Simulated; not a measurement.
# The vacancy V_K in KF (Fm-3m) at charge +1

How does the lattice of KF (Fm-3m) respond to V_K at charge +1, and which states lie at the filling edge? The model is a cell of 54 host atoms with 1 K taken out.

Main program and level: unnamed code; plane-wave PAW DFT, PBEsol; relaxation and single points of a defect supercell at fixed charge in a uniform background.

## Step 1: Starting point

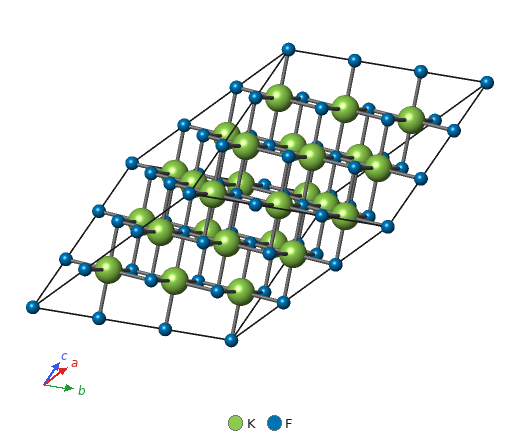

Start, viewed from a free direction; potassium green, fluorine blue. Bonds to atoms that aren't drawn are left out. Some periodic images of atoms are drawn too.

The cell holds 53 atoms: 26 K and 27 F. Its edges and angles: a = 11.262 Å, b = 11.262 Å, c = 11.262 Å, α = 60.0°, β = 60.0°, γ = 60.0°. It derives from KF (space group Fm-3m). Nearest the centre at fractional (0.667, 0.667, 0.333): F28 at 2.65 Å, F32 at 2.65 Å, F44 at 2.65 Å, F34 at 2.65 Å, F46 at 2.65 Å, F50 at 2.65 Å, K13 at 3.75 Å, K9 at 3.75 Å. The cell carries charge +1.

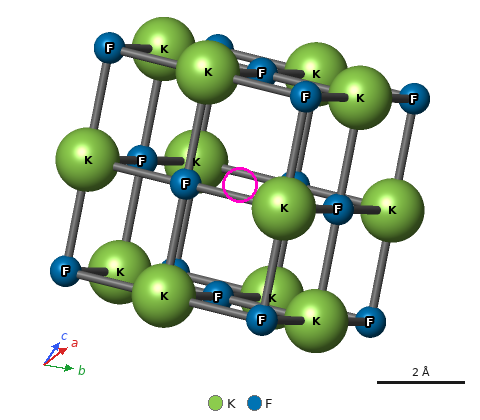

The atoms within 5 Å of the centre. A ring marks the centre wherever it is empty.

The host's dielectric constants go in as inputs: 2.02 for the electrons alone, 6.21 with the ions, from a response run on this crystal (DFPT, PBEsol) at that run's own cell.

The cell's shortest repeat is 11.3 Å.

The total moment is held at 2 μB.

## Step 2: Geometry, PBEsol

Random displacements of about 0.05 Å break the site symmetry at the start, so that the relaxation can reach a distorted minimum if there is one. Forces are taken at one point at (¼, ¼, ¼). The cell holds 1 electron fewer than the neutral one, with a uniform background that keeps it neutral on the whole. The moment is locked at 2 μB to get this spin state; other moments, where tried, are runs of their own.

qp1_M2.relax/input.yaml

```yaml
crystal:
  lattice:
    - [0.0, 7.9632402, 7.9632402]
    - [7.9632402, 0.0, 7.9632402]
    - [7.9632402, 7.9632402, 0.0]
  atoms:
    - { symbol: K, position: [0.0, 0.0, 0.0] }
    - { symbol: F, position: [0.16666667, 0.16666667, 0.16666667] }
    - { symbol: K, position: [0.0, 0.0, 0.33333333] }
    - { symbol: F, position: [0.16666667, 0.16666667, 0.5] }
    - { symbol: K, position: [0.0, 0.0, 0.66666667] }
    - { symbol: F, position: [0.16666667, 0.16666667, 0.83333333] }
    - { symbol: K, position: [0.0, 0.33333333, 0.0] }
    - { symbol: F, position: [0.16666667, 0.5, 0.16666667] }
    - { symbol: K, position: [0.0, 0.33333333, 0.33333333] }
    - { symbol: F, position: [0.16666667, 0.5, 0.5] }
    - { symbol: K, position: [0.0, 0.33333333, 0.66666667] }
    - { symbol: F, position: [0.16666667, 0.5, 0.83333333] }
    - { symbol: K, position: [0.0, 0.66666667, 0.0] }
    - { symbol: F, position: [0.16666667, 0.83333333, 0.16666667] }
    - { symbol: K, position: [0.0, 0.66666667, 0.33333333] }
    - { symbol: F, position: [0.16666667, 0.83333333, 0.5] }
    - { symbol: K, position: [0.0, 0.66666667, 0.66666667] }
    - { symbol: F, position: [0.16666667, 0.83333333, 0.83333333] }
    - { symbol: K, position: [0.33333333, 0.0, 0.0] }
    - { symbol: F, position: [0.5, 0.16666667, 0.16666667] }
    - { symbol: K, position: [0.33333333, 0.0, 0.33333333] }
    - { symbol: F, position: [0.5, 0.16666667, 0.5] }
    - { symbol: K, position: [0.33333333, 0.0, 0.66666667] }
    - { symbol: F, position: [0.5, 0.16666667, 0.83333333] }
    - { symbol: K, position: [0.33333333, 0.33333333, 0.0] }
    - { symbol: F, position: [0.5, 0.5, 0.16666667] }
    - { symbol: K, position: [0.33333333, 0.33333333, 0.33333333] }
    - { symbol: F, position: [0.5, 0.5, 0.5] }
    - { symbol: K, position: [0.33333333, 0.33333333, 0.66666667] }
    - { symbol: F, position: [0.5, 0.5, 0.83333333] }
    - { symbol: K, position: [0.33333333, 0.66666667, 0.0] }
    - { symbol: F, position: [0.5, 0.83333333, 0.16666667] }
    - { symbol: K, position: [0.33333333, 0.66666667, 0.33333333] }
    - { symbol: F, position: [0.5, 0.83333333, 0.5] }
    - { symbol: K, position: [0.33333333, 0.66666667, 0.66666667] }
    - { symbol: F, position: [0.5, 0.83333333, 0.83333333] }
    - { symbol: K, position: [0.66666667, 0.0, 0.0] }
    - { symbol: F, position: [0.83333333, 0.16666667, 0.16666667] }
    - { symbol: K, position: [0.66666667, 0.0, 0.33333333] }
    - { symbol: F, position: [0.83333333, 0.16666667, 0.5] }
    - { symbol: K, position: [0.66666667, 0.0, 0.66666667] }
    - { symbol: F, position: [0.83333333, 0.16666667, 0.83333333] }
    - { symbol: K, position: [0.66666667, 0.33333333, 0.0] }
    - { symbol: F, position: [0.83333333, 0.5, 0.16666667] }
    - { symbol: K, position: [0.66666667, 0.33333333, 0.33333333] }
    - { symbol: F, position: [0.83333333, 0.5, 0.5] }
    - { symbol: K, position: [0.66666667, 0.33333333, 0.66666667] }
    - { symbol: F, position: [0.83333333, 0.5, 0.83333333] }
    - { symbol: K, position: [0.66666667, 0.66666667, 0.0] }
    - { symbol: F, position: [0.83333333, 0.83333333, 0.16666667] }
    - { symbol: F, position: [0.83333333, 0.83333333, 0.5] }
    - { symbol: K, position: [0.66666667, 0.66666667, 0.66666667] }
    - { symbol: F, position: [0.83333333, 0.83333333, 0.83333333] }
  host:
    repeats: [3, 3, 3]
    atoms:
      - { symbol: K, position: [0.0, 0.0, 0.0] }
      - { symbol: F, position: [0.5, 0.5, 0.5] }
total_charge: 1
basis:
  ecutwfc: 420
  xc_grid: 2
hamiltonian:
  xc: pbesol
  pseudopotentials: { kind: paw, paw: { folder: soft_1 }, xc_functional: pbe }
kpoints:
  mp_grid: { grid: [1, 1, 1], shift: [0.25, 0.25, 0.25] }
magnetization:
  spin_polarized: true
  initial_magnetization: 2
  spin_locking: { lock_magnetization: hard }
scf:
  occupations: { method: fixed }
  max_iter: 100
output:
  forces: true
  charged_corrections:
    epsilon: 2.02
    static_epsilon: 6.21
    defect_position: [0.666667, 0.666667, 0.333333]
relax:
  f_tol: 0.02
  max_steps: 80
  random_displacement: { amplitude: 0.05, seed: 2466 }
checkpoint:
  write: "../qp1_M2.relax.run"
  compress: false
  write_wavefunctions: true
  write_every: 100000
```

On the command line:

```bash
> dft run input.yaml --threads 4 --pin off --max-ram 7536MiB --backend cpu --events-out ev --progress --plain --runs-dir out
```

Numbers of over 12 decimals in the logs are rounded to 6 here.

Log:

```text
[... repeated set-up lines and file paths are left out, and long positions are rounded to six places ...]
Engine: dft, aarch64-unknown-linux-gnu
Pseudopotentials: kind: paw
Pseudopotential: K, paw, valence charge 9, recommended cutoff 420 eV (normal), soft_1/K.paw
Pseudopotential: F, paw, valence charge 7, recommended cutoff 420 eV (normal), soft_1/F.paw
Functional definition: PBEsol
  exchange = pbesol_x
  correlation = pbesol_c
Crystal: 53 atoms, lattice volume = 1009.949 Å³
Basis set: ecut = 420 eV, 19795 PW (Γ), exchange–correlation on 160×160×160 points (8 copies of the dense FFT grid, shifted against one another)
Bands: 265, of which v1, the nominal top of the filled ones, is band 211 counted from 1 (210 counted from 0)
Symmetry: 1 space group operations
k-points: 1
Non-local potential: K, projectors of the file, l = 0: 3, l = 1: 2, l = 2: 2
Non-local potential: F, projectors of the file, l = 0: 2, l = 1: 2, l = 2: 1
PAW form: soft (Blöchl's): semilocal exchange-correlation on the pseudo side does not see the compensation charge
PAW frozen core: K, regenerated for the run's functional, and the local potential with it (the file was generated under x = pbe(κ = 0.804, μ = 0.219515), c = pbe(β = 0.066725))
PAW frozen core: F, regenerated for the run's functional, and the local potential with it (the file was generated under x = pbe(κ = 0.804, μ = 0.219515), c = pbe(β = 0.066725))
PAW one-centre angular grid: K, 110 points (default); XC on 64 Gauss nodes
PAW one-centre angular grid: F, 110 points (default); XC on 64 Gauss nodes
Initial density: superposition of atomic densities (chi_scale 0.1, normalization cell, long waves kept (reshape's long-wave potential 0.36 eV rms))
Starting moments: Σ|m| = 2 μB on 53 of 53 sites
Initial wavefunctions: pseudopotential atomic-orbital guess
Functional: x = pbesol(κ = 0.804, μ = 0.123457), c = pbesol(β = 0.046)
SCF iter   1: F=—  HF=-61186.115548 eV  |F-HF|=—  |Δ(HF+E_count)|=         —  Δρ=1.06e-1 (↑9.99e-2 ↓1.06e-1)  dr2=3.86e2  dr2_m=8.16e-1  M=2.000 μB ∫|m|=2.169 μB  β_m=0.30  ethr=3.10e-3  ⟨swp⟩=5.0  Hψ=1544  notcnv=0  defer=104
preconditioner: auto → Resta (q_TF=auto, 2.359 Å⁻¹)  ε∞=3.2  [insulator: Δε(μ)=0.034 eV  Ē_g=15.141 eV  n_scr=228 (ndim 8)  ℏωp=22.5 eV  f_vac=0.012  ε∞_Penn≈3.2]
spin=Collinear: Resta preconditioning applied to the charge; magnetization (m = ρ↑ − ρ↓) channel mixes plain (no charge-response kernel on spin).
SCF iter   2: F=—  HF=-61103.998088 eV  |F-HF|=—  |Δ(HF+E_count)|=    8.21e1  Δρ=3.95e-2 (↑2.08e-2 ↓3.95e-2)  dr2=3.96e1  dr2_m=2.67e0  M=2.000 μB ∫|m|=2.171 μB  β_m=0.33  ethr=3.10e-3  ⟨swp⟩=4.0  Hψ=1168  notcnv=0  defer=103
SCF iter   3: F=—  HF=-61099.803959 eV  |F-HF|=—  |Δ(HF+E_count)|=    4.19e0  Δρ=3.97e-2 (↑1.55e-2 ↓3.97e-2)  dr2=2.79e1  dr2_m=2.57e0  M=2.000 μB ∫|m|=2.208 μB  β_m=0.32  ethr=3.10e-3  ⟨swp⟩=2.5  Hψ=944  notcnv=0  defer=104
SCF iter   4: F=—  HF=-61097.092859 eV  |F-HF|=—  |Δ(HF+E_count)|=    2.71e0  Δρ=4.04e-2 (↑1.09e-2 ↓4.04e-2)  dr2=2.27e1  dr2_m=3.30e0  M=2.000 μB ∫|m|=2.248 μB  β_m=0.38  ethr=3.10e-3  ⟨swp⟩=2.0  Hψ=943  notcnv=0  defer=102
SCF iter   5: F=—  HF=-61096.097539 eV  |F-HF|=—  |Δ(HF+E_count)|=   9.95e-1  Δρ=3.37e-2 (↑9.90e-3 ↓3.37e-2)  dr2=1.88e1  dr2_m=1.96e0  M=2.000 μB ∫|m|=2.180 μB  β_m=0.33  ethr=3.10e-3  ⟨swp⟩=2.0  Hψ=943  notcnv=0  defer=102
SCF iter   6: F=—  HF=-61097.352800 eV  |F-HF|=—  |Δ(HF+E_count)|=    1.26e0  Δρ=5.04e-2 (↑7.82e-3 ↓5.04e-2)  dr2=3.96e1  dr2_m=4.74e0  M=2.000 μB ∫|m|=2.299 μB  β_m=0.24  ethr=3.10e-3  ⟨swp⟩=2.0  Hψ=943  notcnv=0  defer=103
SCF iter   7: F=—  HF=-61095.410498 eV  |F-HF|=—  |Δ(HF+E_count)|=    1.94e0  Δρ=2.76e-2 (↑4.55e-3 ↓2.76e-2)  dr2=1.02e1  dr2_m=1.64e0  M=2.000 μB ∫|m|=2.310 μB  β_m=0.28  ethr=3.10e-3  ⟨swp⟩=2.0  Hψ=781  notcnv=0  defer=102
SCF iter   8: F=—  HF=-61095.075648 eV  |F-HF|=—  |Δ(HF+E_count)|=   3.35e-1  Δρ=2.30e-2 (↑3.96e-3 ↓2.30e-2)  dr2=6.38e0  dr2_m=1.15e0  M=2.000 μB ∫|m|=2.243 μB  β_m=0.37  ethr=2.41e-3  ⟨swp⟩=1.0  Hψ=566  notcnv=0  defer=100
SCF iter   9: F=—  HF=-61094.841638 eV  |F-HF|=—  |Δ(HF+E_count)|=   2.34e-1  Δρ=2.48e-2 (↑3.90e-3 ↓2.48e-2)  dr2=7.80e0  dr2_m=1.44e0  M=2.000 μB ∫|m|=2.310 μB  β_m=0.44  ethr=1.51e-3  ⟨swp⟩=2.5  Hψ=586  notcnv=0  defer=103
SCF iter  10: F=—  HF=-61095.641259 eV  |F-HF|=—  |Δ(HF+E_count)|=   8.00e-1  Δρ=3.90e-2 (↑4.53e-3 ↓3.90e-2)  dr2=1.84e1  dr2_m=3.16e0  M=2.000 μB ∫|m|=2.327 μB  β_m=0.28  ethr=1.51e-3  ⟨swp⟩=2.0  Hψ=838  notcnv=0  defer=104  recentre
SCF iter  11: F=—  HF=-61095.017233 eV  |F-HF|=—  |Δ(HF+E_count)|=   6.24e-1  Δρ=3.13e-2 (↑2.76e-3 ↓3.13e-2)  dr2=1.32e1  dr2_m=2.10e0  M=2.000 μB ∫|m|=2.270 μB  β_m=0.34  ethr=1.51e-3  ⟨swp⟩=2.0  Hψ=857  notcnv=0  defer=103
SCF iter  12: F=—  HF=-61094.713619 eV  |F-HF|=—  |Δ(HF+E_count)|=   3.04e-1  Δρ=1.96e-2 (↑1.81e-3 ↓1.96e-2)  dr2=4.37e0  dr2_m=8.25e-1  M=2.000 μB ∫|m|=2.196 μB  β_m=0.39  ethr=1.51e-3  ⟨swp⟩=1.5  Hψ=509  notcnv=0  defer=103
SCF iter  13: F=—  HF=-61094.670754 eV  |F-HF|=—  |Δ(HF+E_count)|=   4.29e-2  Δρ=1.54e-2 (↑1.28e-3 ↓1.54e-2)  dr2=2.91e0  dr2_m=5.62e-1  M=2.000 μB ∫|m|=2.200 μB  β_m=0.37  ethr=1.04e-3  ⟨swp⟩=1.5  Hψ=580  notcnv=0  defer=102
SCF iter  14: F=—  HF=-61094.702755 eV  |F-HF|=—  |Δ(HF+E_count)|=   3.20e-2  Δρ=1.92e-2 (↑1.79e-3 ↓1.92e-2)  dr2=4.17e0  dr2_m=8.11e-1  M=2.000 μB ∫|m|=2.209 μB  β_m=0.30  ethr=6.89e-4  ⟨swp⟩=2.0  Hψ=434  notcnv=0  defer=103
SCF iter  15: F=—  HF=-61094.732619 eV  |F-HF|=—  |Δ(HF+E_count)|=   2.99e-2  Δρ=1.89e-2 (↑1.67e-3 ↓1.89e-2)  dr2=4.27e0  dr2_m=7.71e-1  M=2.000 μB ∫|m|=2.210 μB  β_m=0.21  ethr=6.89e-4  ⟨swp⟩=2.0  Hψ=500  notcnv=0  defer=103
SCF iter  16: F=—  HF=-61094.705043 eV  |F-HF|=—  |Δ(HF+E_count)|=   2.76e-2  Δρ=2.31e-2 (↑1.27e-3 ↓2.31e-2)  dr2=5.84e0  dr2_m=1.19e0  M=2.000 μB ∫|m|=2.225 μB  β_m=0.16  ethr=6.89e-4  ⟨swp⟩=1.0  Hψ=431  notcnv=0  defer=99
SCF iter  17: F=—  HF=-61094.638315 eV  |F-HF|=—  |Δ(HF+E_count)|=   6.67e-2  Δρ=1.31e-2 (↑9.97e-4 ↓1.31e-2)  dr2=2.16e0  dr2_m=3.81e-1  M=2.000 μB ∫|m|=2.144 μB  β_m=0.18  ethr=6.89e-4  ⟨swp⟩=1.0  Hψ=431  notcnv=0  defer=99
SCF iter  18: F=—  HF=-61094.624219 eV  |F-HF|=—  |Δ(HF+E_count)|=   1.41e-2  Δρ=9.73e-3 (↑8.30e-4 ↓9.73e-3)  dr2=1.12e0  dr2_m=2.12e-1  M=2.000 μB ∫|m|=2.134 μB  β_m=0.15  ethr=5.11e-4  ⟨swp⟩=1.0  Hψ=431  notcnv=0  defer=99
SCF iter  19: F=—  HF=-61094.623860 eV  |F-HF|=—  |Δ(HF+E_count)|=   3.60e-4  Δρ=1.38e-2 (↑7.11e-4 ↓1.38e-2)  dr2=2.23e0  dr2_m=4.32e-1  M=2.000 μB ∫|m|=2.154 μB  β_m=0.12  ethr=2.65e-4  ⟨swp⟩=1.0  Hψ=566  notcnv=0  defer=102
[...]
SCF 1 converged in 56 iterations: F = -61094.608168 eV  dr2 = 4.39e-7
  greatest PAW one-centre occupation: 0.987 electrons in one spin orbital (limit 2), on the K atom at site 40 (counted from 0), in its partial waves of l = 0
relax step   1: F+E_penalty+E_count = -61094.60816819 eV  Δ(F+E_penalty+E_count) = +0.000e0 eV  max|allowed force component| = 4.308e-1 eV/Å  Δτ_max = 0.0000 Å  (56 SCF iters, dr2 threshold 1.00e-5 eV, accepted)
[... the SCF cycles and remarks between the steps are left out from here to the last step ...]
relax step   2: F+E_penalty+E_count = -61095.05926119 eV  Δ(F+E_penalty+E_count) = -4.511e-1 eV  max|allowed force component| = 8.910e-2 eV/Å  Δτ_max = 0.1979 Å  (38 SCF iters, dr2 threshold 1.16e-5 eV, accepted)
relax step   3: F+E_penalty+E_count = -61095.08294579 eV  Δ(F+E_penalty+E_count) = -2.368e-2 eV  max|allowed force component| = 6.778e-3 eV/Å  Δτ_max = 0.0451 Å  (33 SCF iters, dr2 threshold 4.96e-7 eV, accepted)
iter 1 solved again at ethr=6.68e-12 eV; its pass at ethr=3.10e-3 eV (dr2=2.82e-8 eV) is discarded
SCF iter   1: F=—  HF=-61095.082946 eV  |F-HF|=—  |Δ(HF+E_count)|=         —  Δρ=1.49e-6 (↑8.62e-7 ↓1.49e-6)  dr2=2.72e-8  dr2_m=3.99e-9  M=2.000 μB ∫|m|=2.103 μB  β_m=0.30  ethr=6.68e-12  ⟨swp⟩=1.0  Hψ=1428  notcnv=0  defer=99
SCF iter   2: F=—  HF=-61095.082946 eV  |F-HF|=—  |Δ(HF+E_count)|=   2.03e-8  Δρ=7.01e-6 (↑6.47e-7 ↓7.01e-6)  dr2=6.69e-7  dr2_m=1.08e-7  M=2.000 μB ∫|m|=2.103 μB  β_m=0.19  ethr=6.44e-12  ⟨swp⟩=2.0  Hψ=908  notcnv=0  recentre
SCF iter   3: F=—  HF=-61095.082946 eV  |F-HF|=—  |Δ(HF+E_count)|=   1.05e-8  Δρ=3.89e-6 (↑6.65e-7 ↓3.89e-6)  dr2=1.93e-7  dr2_m=3.36e-8  M=2.000 μB ∫|m|=2.103 μB  β_m=0.14  ethr=6.44e-12  ⟨swp⟩=2.0  Hψ=670  notcnv=0  defer=99
SCF iter   4: F=—  HF=-61095.082946 eV  |F-HF|=—  |Δ(HF+E_count)|=   7.06e-9  Δρ=3.79e-6 (↑4.84e-7 ↓3.79e-6)  dr2=1.87e-7  dr2_m=3.15e-8  M=2.000 μB ∫|m|=2.103 μB  β_m=0.10  ethr=6.44e-12  ⟨swp⟩=1.5  Hψ=453  notcnv=0  defer=99
SCF iter   5: F=—  HF=-61095.082946 eV  |F-HF|=—  |Δ(HF+E_count)|=   5.59e-9  Δρ=3.73e-6 (↑2.43e-7 ↓3.73e-6)  dr2=1.73e-7  dr2_m=3.09e-8  M=2.000 μB ∫|m|=2.103 μB  β_m=0.07  ethr=6.44e-12  ⟨swp⟩=1.5  Hψ=432  notcnv=0  defer=99
iter 6 did not close the SCF: its close was put off for a magnetic moment that had not settled (scf_convergence_deferred on its scf_iter line)
SCF iter   6: F=-61095.082946 eV  HF=-61095.082946 eV  |F-HF|=6.19e-9  |Δ(HF+E_count)|=  5.60e-10  Δρ=8.34e-7 (↑1.59e-7 ↓8.34e-7)  dr2=9.75e-9  dr2_m=1.49e-9  M=2.000 μB ∫|m|=2.103 μB  β_m=0.06  ethr=6.44e-12  ⟨swp⟩=1.0  Hψ=969  notcnv=0
SCF iter   7: F=-61095.082946 eV  HF=-61095.082946 eV  |F-HF|=3.42e-10  |Δ(HF+E_count)|=  5.89e-10  Δρ=2.61e-7 (↑1.61e-7 ↓2.61e-7)  dr2=1.41e-9  dr2_m=9.93e-11  M=2.000 μB ∫|m|=2.103 μB  ethr=2.31e-12  ⟨swp⟩=1.0  Hψ=969  notcnv=0
SCF 4 converged in 7 iterations: F = -61095.082946 eV  dr2 = 1.41e-9
relax step   4: F+E_penalty+E_count = -61095.08294580 eV  Δ(F+E_penalty+E_count) = -1.534e-8 eV  max|allowed force component| = 6.806e-3 eV/Å  Δτ_max = 0.0000 Å  (7 SCF iters, accepted)
NSCF: frozen V_eff on 1 k-points
the band table was solved once a step of the walk had ended and its energy, with any forces and stress, was formed, with the checks that follow a solve (2277 applications of the Hamiltonian). They found nothing against the state; [...]
SCF converged after 7 iterations
Stability checked in part: among states of this total moment the steps that led to this state did not find it unstable. No probe was made; neither looks for a lower state of another moment (fixed_total_moment; see scf.lower_state_search)
Magnetization: 2.0000 μB (212.0000 up, 210.0000 down)
Absolute magnetization: 2.1039 μB (∫|ρ↑−ρ↓|, with the PAW one-centre terms)
Spin contamination: 0.0013 ħ² per cell (⟨S²⟩ above its minimum at these occupations)
Per-site moments (μB) at R_I (Å): [(0.00136498, 1.032205), (0.066245, 1.095135), (-0.000132977, 1.092561), [... 50 left out ...]
Free energy (F): -61095.082946 eV
Harris-Foulkes:  -61095.082946 eV  (|F-HF|=3.42e-10)
Internal energy: -61095.082946 eV  (E = F + TS)
E sigma→0 (E₀):  -61095.082946 eV
Fermi energy:    1.039755 (↑ 0.970506, ↓ 1.039755) eV
--- Per-component energies (eV) ---
  E_band       = -3380.301672
  E_kinetic    = 11960.900435
  E_local      = -30332.811217  (includes V_loc(G=0)·N_el)
  E_nonlocal   = 2711.769963
  E_hartree    = 10968.799997
  E_xc         = -5543.285640
  E_vxc        = -6934.629854  (∫ρ·V_xc dr)
  E_paw        = -25150.460299  (= ΣΔE_a)
  E_vpaw       = -2723.148970  (= ΣTr[D̂ρ^β])
  E_aug_tail   = 0.018673  (compensation charges beyond the density's cutoff)
  E_ewald      = -25713.965827
  E_core_change = 3.950969  (= ΣΔE_core)
  E_smearing   = -0.000000  (= −TS)
  E_closure    = -0.000000  (closes the sum)
  E_deformation_potential = 12.660385  (in the stress; not in F)
  Σ components = -61095.082946   (vs F -61095.082946, Δ=0.00e0)
--- Forces (eV/Å), atoms counted from 1 ---
  atom   1  K      0.00013388    -0.00154032     0.00648547
  atom   2  F      0.00156019     0.00050166    -0.00076528
  [... 25 atoms left out ...]
  atom  28  F      0.00266081     0.00260282     0.00582536
  [... 3 atoms left out ...]
  atom  32  F      0.00258160     0.00545749     0.00106105
  atom  33  K      0.00171864    -0.00337761    -0.00088735
  atom  34  F     -0.00667165    -0.00111839    -0.00011171
  atom  35  K      0.00104940    -0.00199502    -0.00127632
  [... 8 atoms left out ...]
  atom  44  F      0.00626795    -0.00030254    -0.00065557
  atom  45  K      0.00039153    -0.00078206    -0.00204176
  atom  46  F     -0.00088039    -0.00541427     0.00012233
  atom  47  K      0.00115135     0.00240669    -0.00065590
  [... 2 atoms left out ...]
  atom  50  F     -0.00235353    -0.00015788    -0.00565762
  [... 3 atoms left out ...]
  max |Σ_I F_I| component: 1.71e-5 eV/Å
--- Charged-cell corrections in eV (Makov–Payne, q = +1.000 e, ε = 6.210) ---
  F (periodic)     = -61095.082946  (uncorrected; the corrections below are reported, never added to it)
  E_corr1          = +0.333762  (monopole, q²α_M/2εL)
  F Makov-Payne    = -61094.749184  (F + E_corr1; no measured alignment; for a localised charge, not one spread in a band: unchecked)
  no potential alignment in this run, which stands beside a crystal: run the host's input off dft write-host-input, and read the two finished runs by dft place-levels (neither reads a slab, a wire or a sheet, whose cell leaves a vacuum)
--- Band table (eV) ---
  k-point 0 ↑: bands = ["-24.6395", "-24.5978", "-24.5778", "-24.5722", [... 257 left out ...] "11.6522", "11.8457", "11.8580", "11.8583"]
  k-point 0 ↓: bands = ["-24.6386", "-24.5976", "-24.5773", "-24.5719", [... 257 left out ...] "11.6564", "11.8525", "11.8678", "11.8682"]
--- Relaxed structure (4 steps of the walk, 4 accepted, 0 SCFs on fresh bases) ---
  F+E_penalty+E_count = -61095.08294580 eV   max|allowed force component| = 6.806e-3 eV/Å
  atoms:
    - { symbol: K, position: [0.003256, 0.003491, -0.002925] }
    - { symbol: F, position: [0.167132, 0.167046, 0.166328] }
    [... 25 atoms left out ...]
    - { symbol: F, position: [0.487999, 0.488321, 0.511940] }
    [... 3 atoms left out ...]
    - { symbol: F, position: [0.488190, 0.846350, 0.153653] }
    - { symbol: K, position: [0.338803, 0.667335, 0.332950] }
    - { symbol: F, position: [0.487945, 0.846364, 0.512201] }
    - { symbol: K, position: [0.338872, 0.667300, 0.661270] }
    [... 8 atoms left out ...]
    - { symbol: F, position: [0.846531, 0.488266, 0.153827] }
    - { symbol: K, position: [0.667362, 0.338962, 0.332962] }
    - { symbol: F, position: [0.846100, 0.487932, 0.512086] }
    - { symbol: K, position: [0.667009, 0.339002, 0.661164] }
    [... 2 atoms left out ...]
    - { symbol: F, position: [0.845890, 0.846624, 0.153815] }
    [... 3 atoms left out ...]
```

Elapsed: 3.4 min, on 4 threads of Arm Neoverse V2, shared host; peak memory 2.9 GiB; 13 min of CPU time.

(Part 1 of 2 ends here.)

[Logs are printed without paths, hosts, clocks, repeated set-up lines and the standing remarks that a program may print on its own settings, such as how far it seeks lower states.]

[Hosts, paths, dates, database ids (printed as entryN), source tags and the programs' standing remarks are cut or masked in the printed files.]

[A defect's name tells the site on which it was built; relaxed atoms can leave that site.]

[For some hosts the program warned that the k-mesh of the response run may be too coarse for force constants and the static dielectric constant; such warnings are not shown here.]
